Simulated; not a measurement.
# Spin-resolved density of states of FeC₂N₂S₂

FeC₂N₂S₂, monoclinic, space group C2/m (No. 12); a = 10.630 Å, b = 3.742 Å, c = 6.168 Å and β = 105.0°. A PBE+U calculation by the program (a plane-wave cutoff of 420 eV and 8 × 8 × 4 k-points); the density of states was taken on 12 × 12 × 8 k-points. An effective U acts on Fe d (2.1 eV). Moments: Fe 3.3 μB, on a single atom of the cell. Other orders can lie lower.

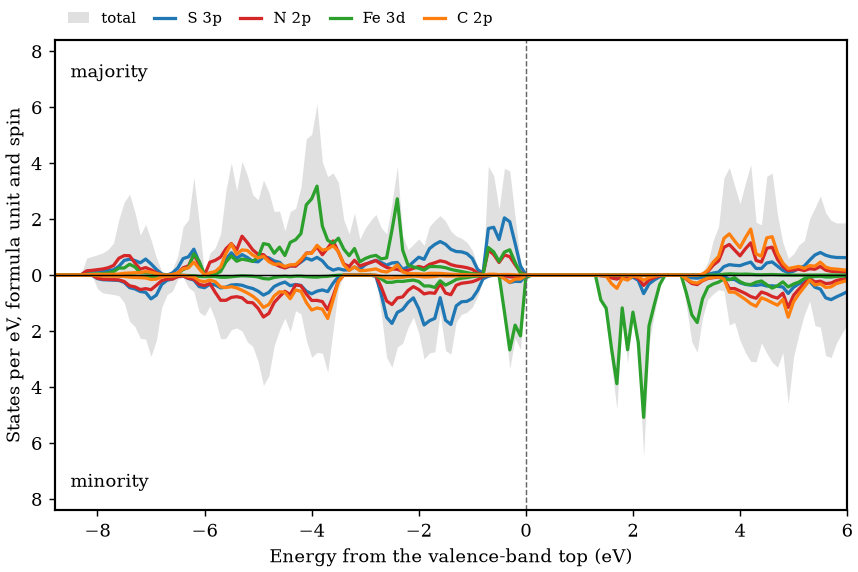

Filled majority states outnumber filled minority ones by 4.00 per formula unit: that is the net spin moment in μB. The gap is 1.4 eV wide, both spins counted. Averaged over filled and empty states, the Fe 3d states of the two spins are centred at −3.6 and 1.4 eV, an exchange splitting of 5.0 eV, to which U adds.

Run time: 3.1 min on 2 threads of Arm Neoverse V2, shared host (SCF, bands and DOS, PBE+U, spin-polarised, FeC2S2N2, 7 atoms, k-mesh 8×8×4, cutoff 420 eV, dense mesh 12×12×8).
